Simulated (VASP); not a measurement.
# Band structure of CuI, by element

Marshite (CuI), cubic, space group F4̄3m (No. 216); a = 6.063 Å. Calculated in VASP with the PBE functional (a plane-wave cutoff of 440 eV and 6 × 6 × 6 k-points). The size of the dots shows how much of each state lies on each element, as shares of the weight projected on atoms.

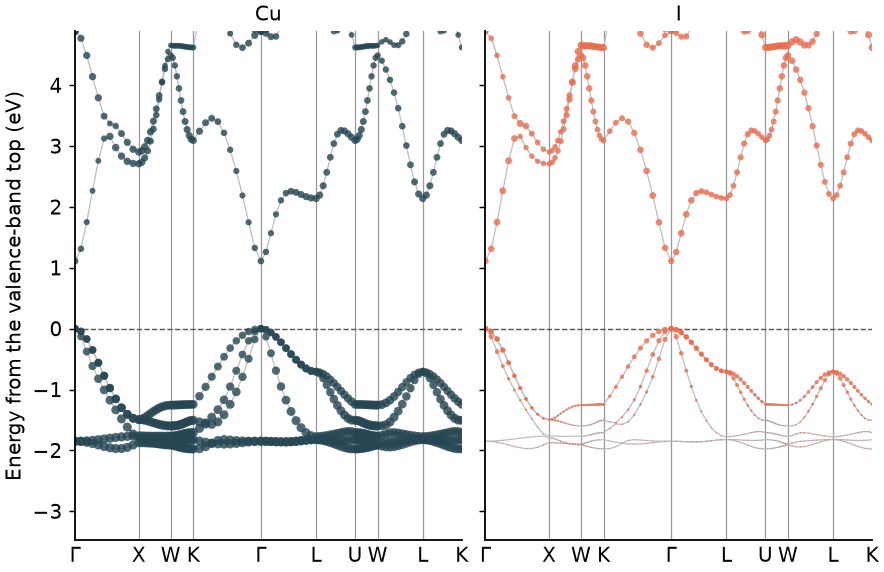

At the valence-band top, at Γ, 64 % of the weight lies on Cu and 36 % on I. At the conduction-band bottom, at Γ, 53 % of the weight lies on Cu and 47 % on I. Both band edges lie at Γ on this path. The gap is 1.11 eV and direct on this path, to within 0.01 eV. PBE as a rule gives too small a gap, so the measured one is probably larger. The run leaves out spin–orbit coupling, which for I splits and shifts bands noticeably.

The run (VASP, SCF and bands, PBE, CuI, 2 atoms, k-mesh 6×6×6, cutoff 440 eV) took 5.8 s on 8 MPI ranks of Intel Xeon 6975P-C (Granite Rapids), shared host.
